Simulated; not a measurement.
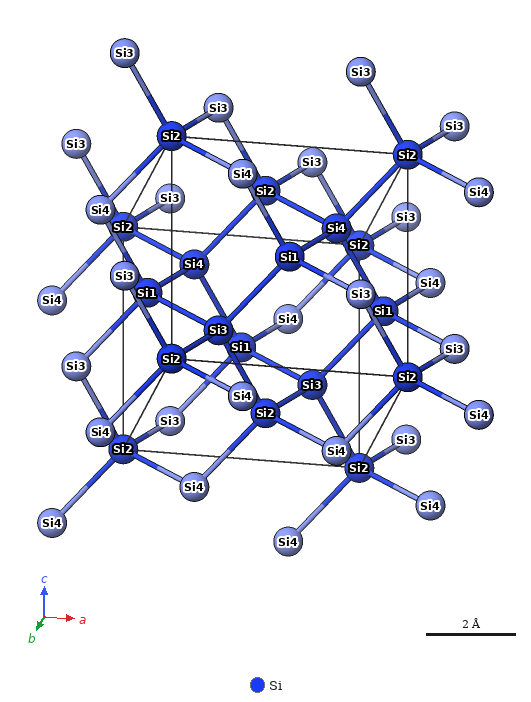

Figure 1. The input geometry (ball-and-stick view of the cell 2 times as large as that of the calculation, set on its symmetry axes, seen at an oblique angle; neighbours outside the cell are drawn fainter; atoms are numbered from 1 in the order of the input). An atom can appear more than once, as a periodic image. Near neighbours in the periodic cell (some may lie outside the picture): Si has 4 Si at 2.36 Å.

## Si: geometry relaxation

Si (4 atoms in the cell), computed with DFT r2SCAN, scalar-relativistic, plane waves, PAW, no spin polarisation.

The structure derives from a Materials Project entry. It belongs to a series of runs on one base structure; here: 4 of 4 Sn sites taken by Si, cell and atoms relaxed. Figures and captions count atoms from 1; the log counts them from 0 in places.

The input
```yaml
crystal:
  lattice:
    - [2.7219104294, 2.7219104294, 0.0]
    - [-2.7219104294, 2.7219104294, 0.0]
    - [0.0, 0.0, 5.4438208589]
  atoms:
    - { symbol: Si, position: [0.5, 0.5, 0.5] }
    - { symbol: Si, position: [0.0, 0.0, 0.0] }
    - { symbol: Si, position: [0.5, 0.0, 0.25] }
    - { symbol: Si, position: [0.0, 0.5, 0.75] }
basis:
  ecutwfc: 500
kpoints:
  mp_grid: { grid: [10, 10, 8] }
hamiltonian:
  xc: r2scan
scf:
  occupations: { method: gaussian, width: 0.1 }
output:
  forces: true
  stress: true
  eigenvalues: true
relax:
  adjacent_minimum: "off"
  f_tol: 0.015
  max_steps: 60
  cell: { stress_tol: 0.15 }
```

Machine: 1 thread of Intel Xeon @ 2.50GHz (Skylake/Cascade Lake), 192 GiB of memory available, shared host.

Run as:
```bash
dft run input.yaml --threads 1 --pin off --max-ram 2560MiB --backend cpu --events-out ev --progress --plain --runs-dir out
```

Log
```
Engine: dft, x86_64-unknown-linux-gnu
Pseudopotentials: kind: paw
Pseudopotential: Si, paw, valence charge 4, recommended cutoff 500 eV (meta_gga), Si.paw
Functional definition: r2SCAN
  parameter k0 = 0.174
  parameter k1 = 0.065
  parameter a1 = 4.9479
  exchange = r2scan_x(k0 = k0, k1 = k1, a1 = a1)
  correlation = r2scan_c
Crystal: 4 atoms, lattice volume = 80.664 Å³
Basis set: ecut = 500 eV, 1999 PW (Γ), exchange–correlation on 120×120×160 points (64 copies of the dense FFT grid, shifted against one another)
Bands: 12, of which v1, the nominal top of the filled ones, is band 8 counted from 1 (7 counted from 0)
Symmetry: 32 space group operations
Space group: Fd-3m (ITA 227), of the structure as read, at distance tolerance 4.3e-5 Å
k-points: 105 of 800
Non-local potential: Si, projectors of the file, l = 0: 2, l = 1: 2, l = 2: 2
PAW form: soft (Blöchl's): semilocal exchange-correlation on the pseudo side does not see the compensation charge
PAW frozen core: Si, regenerated for the run's functional (the file was generated under x = pbe(κ = 0.804, μ = 0.2195149727645171), c = pbe(β = 0.06672455060314922))
PAW one-centre angular grid: Si, 302 points (default); XC on 160 Gauss nodes
Initial density: superposition of atomic densities (neutral atoms: chi_scale 0, normalization atom), corrected by the library's trained network
Initial wavefunctions: pseudopotential atomic-orbital guess
Functional: x = r2scan, c = r2scan; τ floored in thin density (d = 2e-4 eV/Å³)
SCF iter   1: F=—  HF=-2556.236481 eV  |F-HF|=—  |Δ(HF+E_count)|=         —  Δρ=3.13e-3  dr2=6.14e-3  dr2_τ=2.44e-2  ethr=1.77e-3  ⟨swp⟩=5.7  Hψ=8804  notcnv=0
preconditioner: auto → none  [insulator: Δε(μ)=0.744 eV  Ē_g=8.415 eV  σ=0.100 eV  W_gap=1.00  n_scr=14 (ndim 8)  ℏωp=16.5 eV  f_vac=0.000  D(μ)=0.00/eV (n_scr^D=0)  ε∞_Penn≈4.9]
SCF iter   2: F=—  HF=-2556.266485 eV  |F-HF|=—  |Δ(HF+E_count)|=   3.00e-2  Δρ=1.80e-3  dr2=1.81e-3  dr2_τ=9.05e-6  ethr=3.84e-5  ⟨swp⟩=2.0  Hψ=3323  notcnv=0
SCF iter   3: F=—  HF=-2556.266389 eV  |F-HF|=—  |Δ(HF+E_count)|=   9.59e-5  Δρ=2.14e-4  dr2=2.68e-5  dr2_τ=1.10e-6  ethr=1.13e-5  ⟨swp⟩=2.0  Hψ=2064  notcnv=0
SCF iter   4: F=—  HF=-2556.266402 eV  |F-HF|=—  |Δ(HF+E_count)|=   1.22e-5  Δρ=3.69e-5  dr2=3.41e-7  dr2_τ=6.62e-9  ethr=1.67e-7  ⟨swp⟩=2.8  Hψ=2205  notcnv=0
iter 5 did not close the SCF: its close was put off for the readings that it lacked (scf_convergence_deferred on its scf_iter line)
SCF iter   5: F=-2556.266402 eV  HF=-2556.266402 eV  |F-HF|=5.32e-8  |Δ(HF+E_count)|=   9.38e-7  Δρ=1.25e-5  dr2=6.82e-8  dr2_τ=1.10e-9  ethr=2.13e-9  ⟨swp⟩=2.0  Hψ=2100  notcnv=0
SCF iter   6: F=-2556.266403 eV  HF=-2556.266403 eV  |F-HF|=1.24e-10  |Δ(HF+E_count)|=   6.18e-8  Δρ=5.92e-7  dr2=1.49e-10  dr2_τ=1.24e-12  ethr=4.26e-10  ⟨swp⟩=2.7  Hψ=4761  notcnv=0
SCF 1 converged in 6 iterations: F = -2556.266403 eV  dr2 = 1.49e-10
  greatest PAW one-centre occupation: 0.643 electrons in one spin orbital (limit 2), on the Si atom at site 3 (counted from 0), in its partial waves of l = 0
relax step   1: F+E_penalty+E_count = -2556.26640250 eV  Δ(F+E_penalty+E_count) = +0.000e0 eV  max|allowed force component| = 1.735e-17 eV/Å  Δτ_max = 0.0000 Å  P = +0.022 GPa  Ω = 80.664 Å³  (6 SCF iters, dr2 threshold 1.00e-7 eV, accepted)
Initial density: handed on by an earlier stage of this run
Initial wavefunctions: pseudopotential atomic-orbital guess (no wavefunctions were taken with the density)
iter 1 solved again at ethr=4.69e-8 eV; its pass at ethr=3.10e-3 eV (dr2=7.51e-6 eV) is discarded
SCF iter   1: F=—  HF=-2556.266401 eV  |F-HF|=—  |Δ(HF+E_count)|=         —  Δρ=7.09e-7  dr2=2.34e-10  dr2_τ=1.70e-12  ethr=4.69e-8  ⟨swp⟩=3.2  Hψ=12860  notcnv=0
eigensolver tolerance schedule: the retry pair's looser diagonalisation over-reported the residual by 32077.14 of it (diagonalisation noise at 0.94 of the residual, at the tolerance the schedule requests for it); recorded, not acted on — ethr = c·dr2/N_el stays at c = 1.0e-1
preconditioner: auto → none  [insulator: Δε(μ)=0.778 eV  Ē_g=8.407 eV  σ=0.100 eV  W_gap=1.00  n_scr=14 (ndim 8)  ℏωp=16.5 eV  f_vac=0.000  D(μ)=0.00/eV (n_scr^D=0)  ε∞_Penn≈4.9]
SCF iter   2: F=—  HF=-2556.266403 eV  |F-HF|=—  |Δ(HF+E_count)|=   1.55e-6  Δρ=2.76e-7  dr2=3.22e-11  dr2_τ=3.86e-13  ethr=1.46e-12  ⟨swp⟩=7.1  Hψ=6688  notcnv=0
SCF iter   3: F=-2556.266403 eV  HF=-2556.266403 eV  |F-HF|=2.27e-12  |Δ(HF+E_count)|=  2.59e-11  Δρ=9.16e-8  dr2=3.66e-12  dr2_τ=4.59e-14  ethr=1.00e-12  ⟨swp⟩=2.4  Hψ=3866  notcnv=0
SCF 2 converged in 3 iterations: F = -2556.266403 eV  dr2 = 3.66e-12
relax step   2: F+E_penalty+E_count = -2556.26640250 eV  Δ(F+E_penalty+E_count) = +3.502e-11 eV  max|allowed force component| = 3.643e-17 eV/Å  Δτ_max = 0.0000 Å  P = +0.022 GPa  Ω = 80.664 Å³  stress off target by 2.51e-2 GPa  SCF on the basis re-selected at this cell (its energy is not comparable with the rows above)  (3 SCF iters)
basis re-selected at this cell: Δ(F+E_penalty+E_count) = +3.502e-11 eV, ΔP = +0.000 GPa vs the last step (what re-selecting the basis moved, of the pressure what is left beyond the Pulay correction that the steps carried, after the strain that the cell walked since its last selection, with what the two solves' SCF thresholds leave and, on support functions, any second-order correction that the steps lacked; it is no measure of the basis error at this ecutwfc). This SCF's stress stands 2.51e-2 GPa from its target on what of the cell is left free (relax.cell.stress_tol is 1.50e-1 GPa) and its largest allowed force component is 3.64e-17 eV/Å (relax.f_tol is 1.50e-2 eV/Å): within both
SCF converged after 3 iterations
Free energy (F): -2556.266403 eV
Harris-Foulkes:  -2556.266403 eV  (|F-HF|=2.27e-12)
Internal energy: -2556.266403 eV  (E = F + TS)
E sigma→0 (E₀):  -2556.266403 eV
Fermi energy:    6.463014 eV
--- Per-component energies (eV) ---
  E_band       = 12.856888
  E_kinetic    = 161.620096
  E_local      = -107.535721  (includes V_loc(G=0)·N_el)
  E_nonlocal   = 100.002231
  E_hartree    = 29.966736
  E_xc         = -206.025843
  E_vxc        = -198.977356  (∫ρ·V_xc dr)
  E_paw        = -2078.026191  (= ΣΔE_a)
  E_vpaw       = -9.970821  (= ΣTr[D̂ρ^β])
  E_aug_tail   = 0.000017  (compensation charges beyond the density's cutoff)
  E_vtau       = 7.784963  (kinetic-family band-sum trace: ∫τ·v_τ [+ j·A + Jᵃ·Aᵃ] dr)
  E_ewald      = -455.961996
  E_core_change = -0.305732  (= ΣΔE_core)
  E_smearing   = -0.000000  (= −TS)
  E_closure    = 0.000000  (closes the sum)
  Σ components = -2556.266403   (vs F -2556.266403, Δ=0.00e0)
--- Forces (eV/Å), atoms counted from 1 ---
  atom   1  Si     0.00000000     0.00000000     0.00000000
  atom   2  Si     0.00000000     0.00000000    -0.00000000
  atom   3  Si     0.00000000     0.00000000    -0.00000000
  atom   4  Si     0.00000000     0.00000000     0.00000000
  max |Σ_I F_I| component: 1.56e-17 eV/Å
--- Stress (GPa, compression-positive) ---
        0.025086       0.000000       0.000000
        0.000000       0.025086       0.000000
        0.000000       0.000000       0.015765
  P = ⅓ Tr σ = 0.0220 GPa (0.220 kbar)
--- Band table (eV; the first three rows and the last of 105) ---
  k-point 0: bands = ["-6.4063", "-2.0637", "-2.0637", "3.0813", "3.0813", "6.0783", "6.0783", "6.0784", "6.9979", "6.9979", "8.8178", "8.8178"]
  k-point 1: bands = ["-6.3347", "-3.0328", "-1.0082", "3.1462", "3.1462", "5.6639", "5.8036", "5.8036", "6.8562", "7.3293", "8.6621", "9.1826"]
  k-point 2: bands = ["-6.1206", "-3.8988", "0.1131", "3.3399", "3.3399", "4.7342", "5.2330", "5.2330", "6.8893", "7.8618", "8.2802", "10.0209"]
  k-point 104: bands = ["-1.8950", "-1.8950", "-1.8950", "-1.8950", "2.0774", "2.0774", "2.0774", "2.0774", "10.6668", "10.6668", "10.6668", "10.6668"]
--- Relaxed structure (1 steps of the walk, 1 accepted, 1 SCFs on fresh bases) ---
  F+E_penalty+E_count = -2556.26640250 eV   max|allowed force component| = 3.643e-17 eV/Å   (the final SCF, on the basis selected at the relaxed cell)
  cell:  # Å, volume = 80.6643 Å³
    - [2.7219104294, 2.7219104294, 0.0]
    - [-2.7219104294, 2.7219104294, 0.0]
    - [0.0, 0.0, 5.4438208589]
  atoms:
    - { symbol: Si, position: [0.5, 0.5, 0.5] }
    - { symbol: Si, position: [0.0, 0.0, 0.0] }
    - { symbol: Si, position: [0.5, 0.0, 0.25] }
    - { symbol: Si, position: [0.0, 0.5, 0.75] }
```

Trajectory as extended XYZ (Å, eV, eV/Å), 2 frames, from step=1 to step=2
```
4
Lattice="2.7219 2.7219 0.0000 -2.7219 2.7219 0.0000 0.0000 0.0000 5.4438" Properties=species:S:1:pos:R:3:forces:R:3 step=1 energy=-2556.26640 pressure_GPa=0.02
Si    0.0000    2.7219    2.7219    0.0000   0.0000   0.0000
Si    0.0000    0.0000    0.0000    0.0000   0.0000   0.0000
Si    1.3610    1.3610    1.3610    0.0000   0.0000   0.0000
Si   -1.3610    1.3610    4.0829    0.0000   0.0000   0.0000
4
Lattice="2.7219 2.7219 0.0000 -2.7219 2.7219 0.0000 0.0000 0.0000 5.4438" Properties=species:S:1:pos:R:3:forces:R:3 step=2 energy=-2556.26640 pressure_GPa=0.02
Si    0.0000    2.7219    2.7219    0.0000   0.0000   0.0000
Si    0.0000    0.0000    0.0000    0.0000   0.0000   0.0000
Si    1.3610    1.3610    1.3610    0.0000   0.0000   0.0000
Si   -1.3610    1.3610    4.0829    0.0000   0.0000   0.0000
```

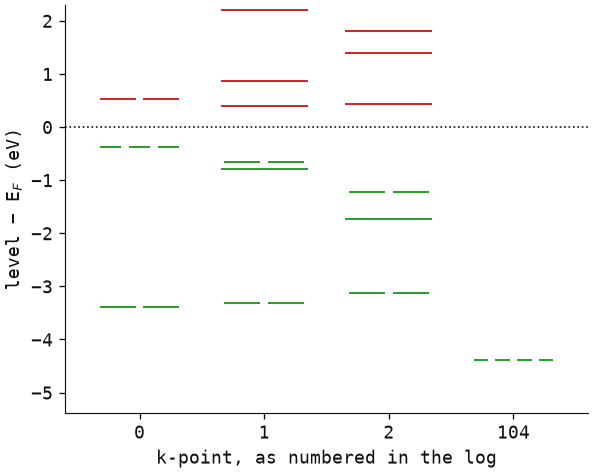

Figure 2. Kohn–Sham levels near the Fermi level (dotted) at the few k-points that the log prints; levels within 0.02 eV of each other stand side by side. Among these points the highest filled and lowest empty levels are 0.78 eV apart, which is the gap on the mesh.

Results in brief

- outcome: converged
- space group (tolerance 0.01 Å): Fd-3m (227)
- electrons treated: 16
- free energy: −2556.2664 eV
- Fermi energy: 6.463 eV
- gap on the k-point mesh: 0.78 eV
- pressure: 0.02 GPa
- final volume: 80.66 Å³
- largest force (length of the vector) at the end: under 0.001 eV/Å
- final cell: a = 3.849 Å, b = 3.849 Å, c = 5.444 Å, α = 90.00°, β = 90.00°, γ = 90.00°
- wall time: 36 s
- peak memory: 0.64 GiB
